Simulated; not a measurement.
# CHBr₃: trial inputs and their diagnosis

3 inputs were typed for CHBr₃. Each is run as it stands; the log then has to tell whether the result can be used.

Program: an electronic-structure code, Gaussian basis. Level of theory: the settings change from run to run. These are calculated values, not measurements.

## Step 1: The geometry

An earlier PBE0-D4 in a triple-zeta def2 set relaxation fixed the geometry.

SMILES `BrC(Br)Br`, 5 atoms, charge 0, spin multiplicity 1.

Atoms are counted from 1 here; the program's logs count them from 0.

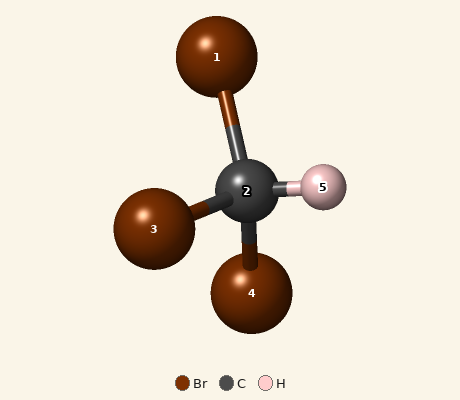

The structure; bromine brown, carbon dark grey, hydrogen pink; atoms are numbered from 1 in the order of the file.

## Step 2: Try 1

in.yaml reads:

```yaml
crystal:
  periodic: [false, false, false]
  atoms:
    - {symbol: Br, position_ang: [-0.407119, 0.211186, 1.042899]}
    - {symbol: C, position_ang: [0.041972, 0.068288, -0.012377]}
    - {symbol: Br, position_ang: [0.725041, -0.868232, -0.095296]}
    - {symbol: Br, position_ang: [-0.904084, 0.049769, -0.964293]}
    - {symbol: H, position_ang: [0.415036, 0.675400, -0.142687]}
basis:
  gaussian: {orbitals: cc-pVTZ}
hamiltonian: {xc: {name: B97}}
```

The run is started by

```bash
dft run in.yaml --threads 4 --pin off --events-out ev --progress --plain --max-ram 10444MiB
```

Standard output:

```text
Functional definition: B97
  name "B97"
  cite "Becke, J. Chem. Phys. 107, 8554 (1997) doi:10.1063/1.475007"
  parameter cx = 0.1943
  parameter cx0 = 0.8094
  parameter cx1 = 0.5073
  parameter cx2 = 0.7481
  parameter css0 = 0.1737
  parameter css1 = 2.3487
  parameter css2 = -2.4868
  parameter cos0 = 0.9454
  parameter cos1 = 0.7471
  parameter cos2 = -4.5961
  exchange = spin_sum(e_x_unif_s*poly(b97_u_x, cx0, cx1, cx2)) + cx*exact_x
  correlation = spin_sum(e_c_pw_same_spin*poly(b97_u_same, css0, css1, css2))
      + integral(e_c_pw_opposite_spin*poly(b97_u_opposite, cos0, cos1, cos2))
1436 factors; their error is unknown
mean field evaluation 1: about -211095.8695 eV, gradient 1.2e2 eV
mean field evaluation 2: about -211069.9759 eV, gradient 1.6e2 eV
mean field evaluation 4: about -211113.6712 eV, gradient 6.8e0 eV
mean field evaluation 8: about -211114.2360 eV, gradient 3.6e-1 eV
mean field evaluation 16: about -211114.2361 eV, gradient 3.0e-5 eV
mean field -211114.23610787 eV, -7758.3050785954 hartree, gradient 3.0e-5 eV, S^2 0.000000; 0 other end points of the search recorded, 0 dependent functions left out
reference -211114.23612489 eV, -7758.3050792209 hartree; 56, 56 occupied and 117, 117 virtual orbitals, 1436 factors
Total energy: -211114.23612489 eV, -7758.3050792209 hartree
```

Run time: 7.5 s. Hardware: 4 threads of Arm Neoverse V1, shared host; peak memory 0.61 GiB.

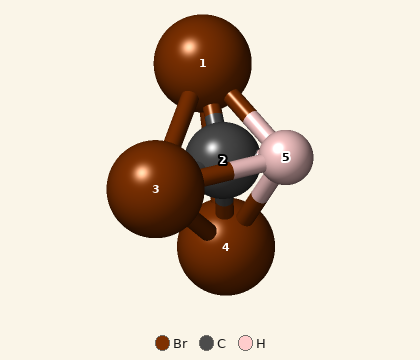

The geometry of this input.

What is wrong: It ended without an error, which proves nothing about the input. The geometry is squeezed well below its size. The shortest distance is 0.72 Å (C2–H5), against 1.08 Å in the relaxed molecule. Its energy is no property of the relaxed molecule. Fix: use the relaxed coordinates.

## Step 3: Try 2

in.yaml reads:

```yaml
crystal:
  periodic: [false, false, false]
  atoms:
    - {symbol: Br, position_ang: [-0.678532, 0.301694, 1.738165]}
    - {symbol: C, position_ang: [0.069953, 0.097555, -0.020629]}
    - {symbol: Br, position_ang: [1.208401, -1.447054, -0.136137]}
    - {symbol: Br, position_ang: [-1.291548, 0.082948, -1.377561]}
    - {symbol: H, position_ang: [0.691726, 0.964858, -0.203839]}
basis:
  gaussian: {orbitals: 6-31G}
magnetization: {spin_polarized: true, initial_magnetization: 1}
hamiltonian: {xc: {name: BHLYP}}
```

Same command.

Standard output:

```text
Error: a molecule whose nuclei and cores have a total charge of 112 cannot have a net charge of 0 together with 1 unpaired electrons
```

Run time: 0.05 s. Hardware: 4 threads of Arm Neoverse V1, shared host.

Diagnosis: Refused before any calculation. The number of unpaired electrons doesn't fit the electron count. Fix: make charge and initial_magnetization agree: an even electron count takes an even number of unpaired electrons.

## Step 4: Try 3

in.yaml reads:

```yaml
crystal:
  periodic: [false, false, false]
  atoms:
    - {symbol: Br, position_ang: [-0.678532, 0.301694, 1.738165]}
    - {symbol: C, position_ang: [0.069953, 0.097555, -0.020629]}
    - {symbol: Br, position_ang: [1.208401, -1.447054, -0.136137]}
    - {symbol: Br, position_ang: [-1.291548, 0.082948, -1.377561]}
    - {symbol: H, position_ang: [0.691726, 0.964858, -0.203839]}
basis:
  gaussian: {orbitals: def2-TZVPP, final_grid: {core_spheres: 1, valence_spheres: 1, degree: 1}}
hamiltonian: {xc: {name: PBE}}
scf: {lower_state_search: off}
```

Same command.

Standard output (excerpt; [...] marks lines left out):

```text
Functional definition: PBE
  name "PBE"
  cite "Perdew, Burke & Ernzerhof, Phys. Rev. Lett. 77, 3865 (1996) doi:10.1103/PhysRevLett.77.3865"
  parent pbe
[...]
1367 factors; their error is unknown
[...]
a density is far from that of the atoms, so the factors are made again for it
1683 factors; integrals over basis functions are off by at most 9.9e-5 eV
[...]
mean field -211593.43950046 eV, -7775.9154784574 hartree, gradient 2.8e-6 eV, S^2 0.000000; 0 other end points of the search recorded, 0 dependent functions left out
reference -211593.43953995 eV, -7775.9154799085 hartree; 56, 56 occupied and 133, 133 virtual orbitals, 1683 factors
Total energy: -211593.43953995 eV, -7775.9154799085 hartree
Checks for a lower state left out: stability, starts, cluster_reference, orbital_swaps, neighbouring_geometries, increment
```

Wall time 14 s (4 threads of Arm Neoverse V1, shared host); peak memory 0.46 GiB.

**Diagnosis.** The run converged, but a converged run isn't a right one. The integration grid is far too coarse. Its energy carries the error of the grid. To mend it, drop final_grid and take the default grid.

## Step 5: How the tries ended

| try | level | ended | cause | time |
| --- | --- | --- | --- | --- |
| 1 | B97/cc-pVTZ | converged | the geometry is squeezed well below its size | 7.5 s |
| 2 | BHLYP/6-31G | refused | the number of unpaired electrons doesn't fit the electron count | 0.05 s |
| 3 | PBE/def2-TZVPP | converged | the integration grid is far too coarse | 14 s |

2 converged, 1 refused. A refusal costs next to no computing time. The dangerous case is the input that converges on a wrong geometry, charge, spin, basis or grid: often only a look at the input shows it.
